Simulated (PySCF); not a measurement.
**Tl at other levels of theory**

Starting from one script, swap the method and compare what comes out for Tl.

Method: each script names its method and basis; program: PySCF 2.14.0.

7 further runs of the same task are left out: 3 for a known fault of the program, 4 that didn't finish.

**1. The atom**

Tl: 1 atom, charge 0, spin multiplicity 2.

**2. The run that the others are compared with**

File input.py:

```python
from pyscf import gto, scf, mp

mol = gto.M(
    atom='Tl 0 0 0',
    basis='lanl2dz',
    ecp={'Tl': 'lanl2dz'},
    charge=0,
    spin=1,
    symmetry=True,
    verbose=4,
)
mf = scf.UHF(mol)
mf.kernel()
mp.MP2(mf).kernel()
mf.dip_moment()
print('orbital energies (hartree):', [e[max(0, n-3):n+3].round(4) for e, n in zip(mf.mo_energy, mol.nelec)])
```

Launch:

```bash
$ python input.py
```

Standard output, shortened:

```text
[lines on the frontier levels of each cycle are left out]
PySCF version 2.14.0

[INPUT] verbose = 4
[INPUT] num. atoms = 1
[INPUT] num. electrons = 13
[INPUT] charge = 0
[INPUT] spin (= nelec alpha-beta = 2S) = 1
[INPUT] symmetry True subgroup None
[INPUT] Mole.unit = angstrom
[INPUT] Symbol           X                Y                Z      unit          X                Y                Z       unit  Magmom
[INPUT]  1 Tl     0.000000000000   0.000000000000   0.000000000000 AA    0.000000000000   0.000000000000   0.000000000000 Bohr   0.0

nuclear repulsion = 0
point group symmetry = SO3
symmetry origin: [0. 0. 0.]
symmetry axis x: [1. 0. 0.]
symmetry axis y: [0. 1. 0.]
symmetry axis z: [0. 0. 1.]
num. orbitals of irrep s+0 = 2
num. orbitals of irrep p-1 = 2
num. orbitals of irrep p+0 = 2
num. orbitals of irrep p+1 = 2
num. orbitals of irrep d-2 = 2
num. orbitals of irrep d-1 = 2
num. orbitals of irrep d+0 = 2
num. orbitals of irrep d+1 = 2
num. orbitals of irrep d+2 = 2
number of shells = 6
number of NR pGTOs = 27
number of NR cGTOs = 18
basis = lanl2dz
ecp = {'Tl': 'lanl2dz'}

******** <class 'pyscf.scf.uhf_symm.SymAdaptedUHF'> ********
method = SymAdaptedUHF
initial guess = minao
damping factor = 0
level_shift factor = 0
DIIS = <class 'pyscf.scf.diis.CDIIS'>
diis_start_cycle = 1
diis_space = 8
diis_damp = 0
SCF conv_tol = 1e-09
SCF conv_tol_grad = None
SCF max_cycles = 50
direct_scf = True
direct_scf_tol = 1e-13
number electrons alpha = 7  beta = 6
Freeze 0 electrons in irreps []
    13 free electrons in irreps s+0 p-1 p+0 p+1 d-2 d-1 d+0 d+1 d+2
Set gradient conv threshold to 3.16228e-05
init E= -40.8730502945558

cycle= 1 E= -41.7878305107274  delta_E= -0.915  |g|= 2.23  |ddm|= 4.37

cycle= 2 E= -48.7947596518556  delta_E= -7.01  |g|= 1.86  |ddm|= 3.52
cycle= 3 E= -49.9211439214823  delta_E= -1.13  |g|= 0.745  |ddm|= 0.844
cycle= 4 E= -50.1261426711309  delta_E= -0.205  |g|= 0.0469  |ddm|= 0.616
cycle= 5 E= -50.1304721365123  delta_E= -0.00433  |g|= 0.0103  |ddm|= 0.181
cycle= 6 E= -50.130775616482  delta_E= -0.000303  |g|= 0.00327  |ddm|= 0.0669
cycle= 7 E= -50.1307796174731  delta_E= -4e-06  |g|= 7.67e-05  |ddm|= 0.00273
cycle= 8 E= -50.130779619703  delta_E= -2.23e-09  |g|= 2.85e-05  |ddm|= 6.78e-05
cycle= 9 E= -50.1307796199826  delta_E= -2.8e-10  |g|= 4.8e-06  |ddm|= 2.3e-05
Extra cycle  E= -50.1307796199893  delta_E= -6.71e-12  |g|= 1.25e-06  |ddm|= 3.8e-06
converged SCF energy = -50.1307796199893  <S^2> = 0.75017131  2S+1 = 2.0001713

******** <class 'pyscf.mp.ump2.UMP2'> ********
nocc = (np.int64(7), np.int64(6)), nmo = (18, 18)
E(UMP2) = -50.213620157207  E_corr = -0.0828405372176561
E(SCS-UMP2) = -50.214685755246  E_corr = -0.0839061352566307
E_corr(same-spin) = -0.0178875108514114
E_corr(oppo-spin) = -0.0649530263662447
Dipole moment(X, Y, Z, Debye):  0.00000,  0.00000,  0.00000
orbital energies (hartree): [array([-0.8367, -0.4594, -0.1728,  0.0224,  0.0224,  0.2709]), array([-0.8288, -0.8251, -0.4087,  0.0355,  0.0355,  0.0613])]
```

It took 0.6 s on 1 thread, shared host.

In short: E(SCF) = -50.130780 Eh, 9 cycles, E(MP2) − E(SCF) = -0.08284 Eh, ⟨S²⟩ = 0.750.

**3. SCF alone**

Run 1 changes step after the SCF: mp2 → none.

input.py: that of step 2 with these lines changed.

```diff
@@ -1,2 +1,2 @@
-from pyscf import gto, scf, mp
+from pyscf import gto, scf
 
@@ -13,3 +13,2 @@
 mf.kernel()
-mp.MP2(mf).kernel()
 mf.dip_moment()
```

Launch:

```bash
$ python input.py
```

Standard output, shortened:

```text
[lines on the frontier levels of each cycle are left out]
PySCF version 2.14.0

[INPUT] verbose = 4
[INPUT] num. atoms = 1
[INPUT] num. electrons = 13
[INPUT] charge = 0
[INPUT] spin (= nelec alpha-beta = 2S) = 1
[INPUT] symmetry True subgroup None
[INPUT] Mole.unit = angstrom
[INPUT] Symbol           X                Y                Z      unit          X                Y                Z       unit  Magmom
[INPUT]  1 Tl     0.000000000000   0.000000000000   0.000000000000 AA    0.000000000000   0.000000000000   0.000000000000 Bohr   0.0

nuclear repulsion = 0
point group symmetry = SO3
symmetry origin: [0. 0. 0.]
symmetry axis x: [1. 0. 0.]
symmetry axis y: [0. 1. 0.]
symmetry axis z: [0. 0. 1.]
num. orbitals of irrep s+0 = 2
num. orbitals of irrep p-1 = 2
num. orbitals of irrep p+0 = 2
num. orbitals of irrep p+1 = 2
num. orbitals of irrep d-2 = 2
num. orbitals of irrep d-1 = 2
num. orbitals of irrep d+0 = 2
num. orbitals of irrep d+1 = 2
num. orbitals of irrep d+2 = 2
number of shells = 6
number of NR pGTOs = 27
number of NR cGTOs = 18
basis = lanl2dz
ecp = {'Tl': 'lanl2dz'}

******** <class 'pyscf.scf.uhf_symm.SymAdaptedUHF'> ********
method = SymAdaptedUHF
initial guess = minao
damping factor = 0
level_shift factor = 0
DIIS = <class 'pyscf.scf.diis.CDIIS'>
diis_start_cycle = 1
diis_space = 8
diis_damp = 0
SCF conv_tol = 1e-09
SCF conv_tol_grad = None
SCF max_cycles = 50
direct_scf = True
direct_scf_tol = 1e-13
number electrons alpha = 7  beta = 6
Freeze 0 electrons in irreps []
    13 free electrons in irreps s+0 p-1 p+0 p+1 d-2 d-1 d+0 d+1 d+2
Set gradient conv threshold to 3.16228e-05
init E= -40.8730502945558

cycle= 1 E= -41.7878305107274  delta_E= -0.915  |g|= 2.23  |ddm|= 4.37

cycle= 2 E= -48.7947596518556  delta_E= -7.01  |g|= 1.86  |ddm|= 3.52
cycle= 3 E= -49.9211439214823  delta_E= -1.13  |g|= 0.745  |ddm|= 0.844
cycle= 4 E= -50.1261426711309  delta_E= -0.205  |g|= 0.0469  |ddm|= 0.616
cycle= 5 E= -50.1304721365123  delta_E= -0.00433  |g|= 0.0103  |ddm|= 0.181
cycle= 6 E= -50.130775616482  delta_E= -0.000303  |g|= 0.00327  |ddm|= 0.0669
cycle= 7 E= -50.1307796174731  delta_E= -4e-06  |g|= 7.67e-05  |ddm|= 0.00273
cycle= 8 E= -50.130779619703  delta_E= -2.23e-09  |g|= 2.85e-05  |ddm|= 6.78e-05
cycle= 9 E= -50.1307796199826  delta_E= -2.8e-10  |g|= 4.8e-06  |ddm|= 2.3e-05
Extra cycle  E= -50.1307796199893  delta_E= -6.71e-12  |g|= 1.25e-06  |ddm|= 3.8e-06
converged SCF energy = -50.1307796199893  <S^2> = 0.75017131  2S+1 = 2.0001713
Dipole moment(X, Y, Z, Debye):  0.00000,  0.00000,  0.00000
orbital energies (hartree): [array([-0.8367, -0.4594, -0.1728,  0.0224,  0.0224,  0.2709]), array([-0.8288, -0.8251, -0.4087,  0.0355,  0.0355,  0.0613])]
```

Run time: 0.47 s. Hardware: 1 thread, shared host.

Outcome: E(SCF) = -50.130780 Eh (no change), 9 cycles, ⟨S²⟩ = 0.750.

**4. Population analysis**

Run 2 changes step after the SCF: mp2 → analyze.

input.py: that of step 2 with these lines changed.

```diff
@@ -1,2 +1,2 @@
-from pyscf import gto, scf, mp
+from pyscf import gto, scf
 
@@ -13,3 +13,3 @@
 mf.kernel()
-mp.MP2(mf).kernel()
+mf.mulliken_pop()
 mf.dip_moment()
```

Launch:

```bash
$ python input.py
```

Standard output:

```text
[lines on the frontier levels of each cycle are left out]
PySCF version 2.14.0

[INPUT] verbose = 4
[INPUT] num. atoms = 1
[INPUT] num. electrons = 13
[INPUT] charge = 0
[INPUT] spin (= nelec alpha-beta = 2S) = 1
[INPUT] symmetry True subgroup None
[INPUT] Mole.unit = angstrom
[INPUT] Symbol           X                Y                Z      unit          X                Y                Z       unit  Magmom
[INPUT]  1 Tl     0.000000000000   0.000000000000   0.000000000000 AA    0.000000000000   0.000000000000   0.000000000000 Bohr   0.0

nuclear repulsion = 0
point group symmetry = SO3
symmetry origin: [0. 0. 0.]
symmetry axis x: [1. 0. 0.]
symmetry axis y: [0. 1. 0.]
symmetry axis z: [0. 0. 1.]
num. orbitals of irrep s+0 = 2
num. orbitals of irrep p-1 = 2
num. orbitals of irrep p+0 = 2
num. orbitals of irrep p+1 = 2
num. orbitals of irrep d-2 = 2
num. orbitals of irrep d-1 = 2
num. orbitals of irrep d+0 = 2
num. orbitals of irrep d+1 = 2
num. orbitals of irrep d+2 = 2
number of shells = 6
number of NR pGTOs = 27
number of NR cGTOs = 18
basis = lanl2dz
ecp = {'Tl': 'lanl2dz'}

******** <class 'pyscf.scf.uhf_symm.SymAdaptedUHF'> ********
method = SymAdaptedUHF
initial guess = minao
damping factor = 0
level_shift factor = 0
DIIS = <class 'pyscf.scf.diis.CDIIS'>
diis_start_cycle = 1
diis_space = 8
diis_damp = 0
SCF conv_tol = 1e-09
SCF conv_tol_grad = None
SCF max_cycles = 50
direct_scf = True
direct_scf_tol = 1e-13
number electrons alpha = 7  beta = 6
Freeze 0 electrons in irreps []
    13 free electrons in irreps s+0 p-1 p+0 p+1 d-2 d-1 d+0 d+1 d+2
Set gradient conv threshold to 3.16228e-05
init E= -40.8730502945558

cycle= 1 E= -41.7878305107274  delta_E= -0.915  |g|= 2.23  |ddm|= 4.37

cycle= 2 E= -48.7947596518556  delta_E= -7.01  |g|= 1.86  |ddm|= 3.52
cycle= 3 E= -49.9211439214823  delta_E= -1.13  |g|= 0.745  |ddm|= 0.844
cycle= 4 E= -50.1261426711309  delta_E= -0.205  |g|= 0.0469  |ddm|= 0.616
cycle= 5 E= -50.1304721365123  delta_E= -0.00433  |g|= 0.0103  |ddm|= 0.181
cycle= 6 E= -50.130775616482  delta_E= -0.000303  |g|= 0.00327  |ddm|= 0.0669
cycle= 7 E= -50.1307796174731  delta_E= -4e-06  |g|= 7.67e-05  |ddm|= 0.00273
cycle= 8 E= -50.130779619703  delta_E= -2.23e-09  |g|= 2.85e-05  |ddm|= 6.78e-05
cycle= 9 E= -50.1307796199826  delta_E= -2.8e-10  |g|= 4.8e-06  |ddm|= 2.3e-05
Extra cycle  E= -50.1307796199893  delta_E= -6.71e-12  |g|= 1.25e-06  |ddm|= 3.8e-06
converged SCF energy = -50.1307796199893  <S^2> = 0.75017131  2S+1 = 2.0001713
 ** Mulliken pop       alpha | beta **
pop of  0 Tl 6s        0.26789 | 0.26852
pop of  0 Tl 7s        0.73211 | 0.73148
pop of  0 Tl 6px       0.00000 | 0.00000
pop of  0 Tl 6py       0.00000 | 0.00000
pop of  0 Tl 6pz       0.38075 | 0.00000
pop of  0 Tl 7px       0.00000 | 0.00000
pop of  0 Tl 7py       0.00000 | 0.00000
pop of  0 Tl 7pz       0.61925 | 0.00000
pop of  0 Tl 5dxy      0.57092 | 0.57264
pop of  0 Tl 5dyz      0.56834 | 0.57658
pop of  0 Tl 5dz^2     0.56748 | 0.57788
pop of  0 Tl 5dxz      0.56834 | 0.57658
pop of  0 Tl 5dx2-y2    0.57092 | 0.57264
pop of  0 Tl 6dxy      0.42908 | 0.42736
pop of  0 Tl 6dyz      0.43166 | 0.42342
pop of  0 Tl 6dz^2     0.43252 | 0.42212
pop of  0 Tl 6dxz      0.43166 | 0.42342
pop of  0 Tl 6dx2-y2    0.42908 | 0.42736
In total             7.00000 | 6.00000
 ** Mulliken atomic charges   ( Nelec_alpha | Nelec_beta ) **
charge of  0Tl =      0.00000  (     7.00000      6.00000 )
Dipole moment(X, Y, Z, Debye):  0.00000,  0.00000,  0.00000
orbital energies (hartree): [array([-0.8367, -0.4594, -0.1728,  0.0224,  0.0224,  0.2709]), array([-0.8288, -0.8251, -0.4087,  0.0355,  0.0355,  0.0613])]
```

It took 0.47 s on 1 thread, shared host.

Result: E(SCF) = -50.130780 Eh (no change), 9 cycles, ⟨S²⟩ = 0.750.

**5. Mn15l (UKS)**

Run 3 changes functional: none (Hartree–Fock) → mn15l; SCF type: UHF → UKS; step after the SCF: mp2 → analyze.

input.py: that of step 2 with these lines changed.

```diff
@@ -1,2 +1,2 @@
-from pyscf import gto, scf, mp
+from pyscf import gto, dft
 
@@ -11,5 +11,5 @@
 )
-mf = scf.UHF(mol)
+mf = dft.UKS(mol, xc='mn15l')
 mf.kernel()
-mp.MP2(mf).kernel()
+mf.mulliken_pop()
 mf.dip_moment()
```

Launch:

```bash
$ python input.py
```

Standard output:

```text
[lines on the frontier levels of each cycle are left out]
PySCF version 2.14.0

[INPUT] verbose = 4
[INPUT] num. atoms = 1
[INPUT] num. electrons = 13
[INPUT] charge = 0
[INPUT] spin (= nelec alpha-beta = 2S) = 1
[INPUT] symmetry True subgroup None
[INPUT] Mole.unit = angstrom
[INPUT] Symbol           X                Y                Z      unit          X                Y                Z       unit  Magmom
[INPUT]  1 Tl     0.000000000000   0.000000000000   0.000000000000 AA    0.000000000000   0.000000000000   0.000000000000 Bohr   0.0

nuclear repulsion = 0
point group symmetry = SO3
symmetry origin: [0. 0. 0.]
symmetry axis x: [1. 0. 0.]
symmetry axis y: [0. 1. 0.]
symmetry axis z: [0. 0. 1.]
num. orbitals of irrep s+0 = 2
num. orbitals of irrep p-1 = 2
num. orbitals of irrep p+0 = 2
num. orbitals of irrep p+1 = 2
num. orbitals of irrep d-2 = 2
num. orbitals of irrep d-1 = 2
num. orbitals of irrep d+0 = 2
num. orbitals of irrep d+1 = 2
num. orbitals of irrep d+2 = 2
number of shells = 6
number of NR pGTOs = 27
number of NR cGTOs = 18
basis = lanl2dz
ecp = {'Tl': 'lanl2dz'}

******** <class 'pyscf.dft.uks_symm.SymAdaptedUKS'> ********
method = SymAdaptedUKS
initial guess = minao
damping factor = 0
level_shift factor = 0
DIIS = <class 'pyscf.scf.diis.CDIIS'>
diis_start_cycle = 1
diis_space = 8
diis_damp = 0
SCF conv_tol = 1e-09
SCF conv_tol_grad = None
SCF max_cycles = 50
direct_scf = True
direct_scf_tol = 1e-13
number electrons alpha = 7  beta = 6
XC library pyscf.dft.libxc version 7.0.0
    S. Lehtola, C. Steigemann, M. J.T. Oliveira, and M. A.L. Marques.,  SoftwareX 7, 1–5 (2018)
XC functionals = mn15l
    H. S. Yu, X. He, and D. G. Truhlar.,  J. Chem. Theory Comput. 12, 1280-1293 (2016)
    H. S. Yu, X. He, and D. G. Truhlar.,  J. Chem. Theory Comput. 12, 1280-1293 (2016)
radial grids:
    Treutler-Ahlrichs [JCP 102, 346 (1995); DOI:10.1063/1.469408] (M4) radial grids

becke partition: Becke, JCP 88, 2547 (1988); DOI:10.1063/1.454033
pruning grids: <function nwchem_prune>
grids dens level: 3
symmetrized grids: True
atomic radii adjust function: <function treutler_atomic_radii_adjust>
small_rho_cutoff = 0
Freeze 0 electrons in irreps []
    13 free electrons in irreps s+0 p-1 p+0 p+1 d-2 d-1 d+0 d+1 d+2
Set gradient conv threshold to 3.16228e-05
tot grids = 22928
init E= -41.7486743528158

cycle= 1 E= -41.66592234125  delta_E= 0.0828  |g|= 2.57  |ddm|= 4.36
cycle= 2 E= -49.1821259942758  delta_E= -7.52  |g|= 1.96  |ddm|= 3.59
cycle= 3 E= -50.5883885817296  delta_E= -1.41  |g|= 0.617  |ddm|= 1.11
cycle= 4 E= -50.7592406195398  delta_E= -0.171  |g|= 0.0488  |ddm|= 0.862
cycle= 5 E= -50.7600692654398  delta_E= -0.000829  |g|= 0.00595  |ddm|= 0.0317
cycle= 6 E= -50.7600839550009  delta_E= -1.47e-05  |g|= 0.000808  |ddm|= 0.00513
cycle= 7 E= -50.7600842060706  delta_E= -2.51e-07  |g|= 7.18e-05  |ddm|= 0.000559
cycle= 8 E= -50.7600842078965  delta_E= -1.83e-09  |g|= 1.87e-06  |ddm|= 5.97e-05
cycle= 9 E= -50.7600842078985  delta_E= -2.03e-12  |g|= 3.49e-07  |ddm|= 4.76e-06
Extra cycle  E= -50.7600842078985  delta_E= -3.55e-14  |g|= 1.91e-07  |ddm|= 1.34e-06
converged SCF energy = -50.7600842078985  <S^2> = 0.7501662  2S+1 = 2.0001662
 ** Mulliken pop       alpha | beta **
pop of  0 Tl 6s        0.26769 | 0.26520
pop of  0 Tl 7s        0.73231 | 0.73480
pop of  0 Tl 6px       0.35880 | 0.00000
pop of  0 Tl 6py       0.00000 | 0.00000
pop of  0 Tl 6pz       0.00000 | 0.00000
pop of  0 Tl 7px       0.64120 | 0.00000
pop of  0 Tl 7py       0.00000 | 0.00000
pop of  0 Tl 7pz       0.00000 | 0.00000
pop of  0 Tl 5dxy      0.57091 | 0.57948
pop of  0 Tl 5dyz      0.57202 | 0.57487
pop of  0 Tl 5dz^2     0.57175 | 0.57630
pop of  0 Tl 5dxz      0.57090 | 0.57954
pop of  0 Tl 5dx2-y2    0.57122 | 0.57903
pop of  0 Tl 6dxy      0.42909 | 0.42052
pop of  0 Tl 6dyz      0.42798 | 0.42513
pop of  0 Tl 6dz^2     0.42825 | 0.42370
pop of  0 Tl 6dxz      0.42910 | 0.42046
pop of  0 Tl 6dx2-y2    0.42878 | 0.42097
In total             7.00000 | 6.00000
 ** Mulliken atomic charges   ( Nelec_alpha | Nelec_beta ) **
charge of  0Tl =      0.00000  (     7.00000      6.00000 )
Dipole moment(X, Y, Z, Debye):  0.00000,  0.00000,  0.00000
orbital energies (hartree): [array([-0.6859, -0.3569, -0.084 , -0.0701, -0.0701,  0.1672]), array([-0.6824, -0.6824, -0.3398, -0.0754, -0.0754, -0.0517])]
```

Wall time 1.1 s (1 thread, shared host).

Outcome: E(SCF) = -50.760084 Eh, 9 cycles, ⟨S²⟩ = 0.750.

**6. B3lyp (UKS)**

Run 4 changes functional: none (Hartree–Fock) → b3lyp; SCF type: UHF → UKS; step after the SCF: mp2 → analyze.

input.py: that of step 2 with these lines changed.

```diff
@@ -1,2 +1,2 @@
-from pyscf import gto, scf, mp
+from pyscf import gto, dft
 
@@ -11,5 +11,5 @@
 )
-mf = scf.UHF(mol)
+mf = dft.UKS(mol, xc='b3lyp')
 mf.kernel()
-mp.MP2(mf).kernel()
+mf.mulliken_pop()
 mf.dip_moment()
```

Launch:

```bash
$ python input.py
```

Standard output:

```text
[lines on the frontier levels of each cycle are left out]
PySCF version 2.14.0

[INPUT] verbose = 4
[INPUT] num. atoms = 1
[INPUT] num. electrons = 13
[INPUT] charge = 0
[INPUT] spin (= nelec alpha-beta = 2S) = 1
[INPUT] symmetry True subgroup None
[INPUT] Mole.unit = angstrom
[INPUT] Symbol           X                Y                Z      unit          X                Y                Z       unit  Magmom
[INPUT]  1 Tl     0.000000000000   0.000000000000   0.000000000000 AA    0.000000000000   0.000000000000   0.000000000000 Bohr   0.0

nuclear repulsion = 0
point group symmetry = SO3
symmetry origin: [0. 0. 0.]
symmetry axis x: [1. 0. 0.]
symmetry axis y: [0. 1. 0.]
symmetry axis z: [0. 0. 1.]
num. orbitals of irrep s+0 = 2
num. orbitals of irrep p-1 = 2
num. orbitals of irrep p+0 = 2
num. orbitals of irrep p+1 = 2
num. orbitals of irrep d-2 = 2
num. orbitals of irrep d-1 = 2
num. orbitals of irrep d+0 = 2
num. orbitals of irrep d+1 = 2
num. orbitals of irrep d+2 = 2
number of shells = 6
number of NR pGTOs = 27
number of NR cGTOs = 18
basis = lanl2dz
ecp = {'Tl': 'lanl2dz'}

******** <class 'pyscf.dft.uks_symm.SymAdaptedUKS'> ********
method = SymAdaptedUKS
initial guess = minao
damping factor = 0
level_shift factor = 0
DIIS = <class 'pyscf.scf.diis.CDIIS'>
diis_start_cycle = 1
diis_space = 8
diis_damp = 0
SCF conv_tol = 1e-09
SCF conv_tol_grad = None
SCF max_cycles = 50
direct_scf = True
direct_scf_tol = 1e-13
number electrons alpha = 7  beta = 6
XC library pyscf.dft.libxc version 7.0.0
    S. Lehtola, C. Steigemann, M. J.T. Oliveira, and M. A.L. Marques.,  SoftwareX 7, 1–5 (2018)
XC functionals = b3lyp
    P. J. Stephens, F. J. Devlin, C. F. Chabalowski, and M. J. Frisch.,  J. Phys. Chem. 98, 11623 (1994)
radial grids:
    Treutler-Ahlrichs [JCP 102, 346 (1995); DOI:10.1063/1.469408] (M4) radial grids

becke partition: Becke, JCP 88, 2547 (1988); DOI:10.1063/1.454033
pruning grids: <function nwchem_prune>
grids dens level: 3
symmetrized grids: True
atomic radii adjust function: <function treutler_atomic_radii_adjust>
small_rho_cutoff = 0
Freeze 0 electrons in irreps []
    13 free electrons in irreps s+0 p-1 p+0 p+1 d-2 d-1 d+0 d+1 d+2
Set gradient conv threshold to 3.16228e-05
tot grids = 22928
init E= -42.8497378967828

cycle= 1 E= -42.1393738491549  delta_E= 0.71  |g|= 2.66  |ddm|= 4.31
cycle= 2 E= -49.8660653465045  delta_E= -7.73  |g|= 2.04  |ddm|= 3.58
cycle= 3 E= -51.4116325445147  delta_E= -1.55  |g|= 0.638  |ddm|= 1.15
cycle= 4 E= -51.5860062288402  delta_E= -0.174  |g|= 0.0473  |ddm|= 0.812
cycle= 5 E= -51.5872669601783  delta_E= -0.00126  |g|= 0.00278  |ddm|= 0.0898
cycle= 6 E= -51.5872730718936  delta_E= -6.11e-06  |g|= 0.000205  |ddm|= 0.00776
cycle= 7 E= -51.5872730898583  delta_E= -1.8e-08  |g|= 5.24e-06  |ddm|= 0.000172
cycle= 8 E= -51.587273089876  delta_E= -1.77e-11  |g|= 3.05e-07  |ddm|= 1.16e-05
Extra cycle  E= -51.587273089876  delta_E= -2.84e-14  |g|= 1.39e-07  |ddm|= 3.16e-07
converged SCF energy = -51.587273089876  <S^2> = 0.75002875  2S+1 = 2.0000288
 ** Mulliken pop       alpha | beta **
pop of  0 Tl 6s        0.27056 | 0.27065
pop of  0 Tl 7s        0.72944 | 0.72935
pop of  0 Tl 6px       0.32721 | 0.00000
pop of  0 Tl 6py       0.00000 | 0.00000
pop of  0 Tl 6pz       0.00000 | 0.00000
pop of  0 Tl 7px       0.67279 | 0.00000
pop of  0 Tl 7py       0.00000 | 0.00000
pop of  0 Tl 7pz       0.00000 | 0.00000
pop of  0 Tl 5dxy      0.58902 | 0.59260
pop of  0 Tl 5dyz      0.58869 | 0.58955
pop of  0 Tl 5dz^2     0.58885 | 0.59059
pop of  0 Tl 5dxz      0.58903 | 0.59263
pop of  0 Tl 5dx2-y2    0.58913 | 0.59260
pop of  0 Tl 6dxy      0.41098 | 0.40740
pop of  0 Tl 6dyz      0.41131 | 0.41045
pop of  0 Tl 6dz^2     0.41115 | 0.40941
pop of  0 Tl 6dxz      0.41097 | 0.40737
pop of  0 Tl 6dx2-y2    0.41087 | 0.40740
In total             7.00000 | 6.00000
 ** Mulliken atomic charges   ( Nelec_alpha | Nelec_beta ) **
charge of  0Tl =      0.00000  (     7.00000      6.00000 )
Dipole moment(X, Y, Z, Debye):  0.00000,  0.00000,  0.00000
orbital energies (hartree): [array([-0.7383, -0.3592, -0.1014, -0.0595, -0.0595,  0.184 ]), array([-0.7347, -0.7347, -0.3428, -0.055 , -0.055 , -0.0385])]
```

Run time: 0.8 s. Hardware: 1 thread, shared host.

Result: E(SCF) = -51.587273 Eh, 8 cycles, ⟨S²⟩ = 0.750.

**7. All runs together**

| run | E(SCF) (hartree) | from base (eV) | cycles | gap, α spin (eV) | after the SCF |
| --- | --- | --- | --- | --- | --- |
| base | -50.130780 | 0 | 9 | 5.31 | MP2 correlation -2.254 eV |
| SCF alone | -50.130780 | 0.0000 | 9 | 5.31 | n/a |
| population analysis | -50.130780 | 0.0000 | 9 | 5.31 | n/a |
| mn15l (UKS) | -50.760084 | not comparable | 9 | 0.38 | n/a |
| b3lyp (UKS) | -51.587273 | not comparable | 8 | 1.14 | n/a |

Wall time on 1 thread, shared host, start-up included: base 0.6 s; SCF alone 0.47 s; population analysis 0.47 s; mn15l (UKS) 1.1 s; b3lyp (UKS) 0.8 s.

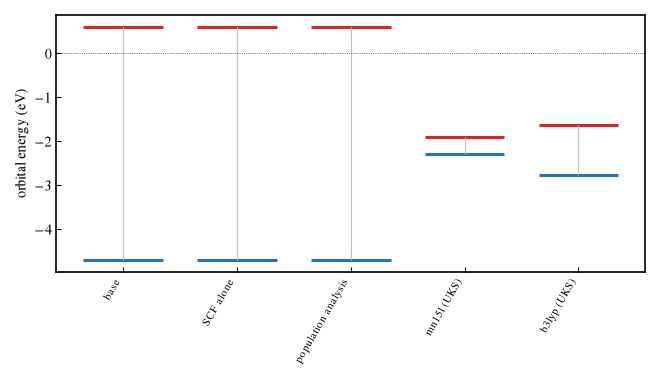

Frontier levels by run: filled blue, empty red. Open-shell runs show the α spin alone.

In words: The α-spin gap between the frontier levels is 0.4 eV with mn15l (0 % exact exchange) and 1.1 eV with b3lyp (20 %): exact exchange opens it. A lower total energy from another functional means nothing by itself.
